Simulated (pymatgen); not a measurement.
# Rb₃Au₃Sb₂: powder lines when the lattice is scaled

Rb₃Au₃Sb₂ (space group R3̄m, No. 166), with a = 6.443 Å and c = 21.690 Å. Kinematic patterns for X-rays of 0.1173 Å, computed for this cell and for copies with all axes scaled by −2.0 % and +2.0 %.

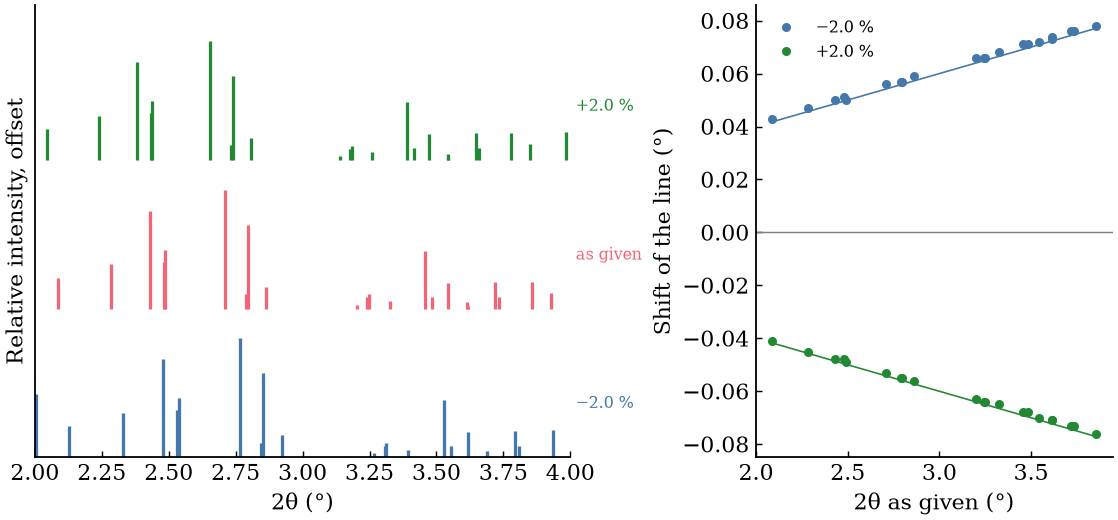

When every axis shrinks by 2.0 %, (110) at 2.09° moves by 0.04° and (217) at 3.86° by 0.08°. Differentiating Bragg's law gives Δ(2θ) = −2 tan θ · Δd/d (the curves on the right), so the same strain shifts lines at high angles most. That's why lattice constants are best taken from them.

Wall times of the underlying runs (pymatgen, X-ray powder pattern, Rb3Sb2Au3): 3 runs, 2.1 to 2.8 s each, on 1 thread of Intel Xeon 6975P-C (Granite Rapids), shared host.
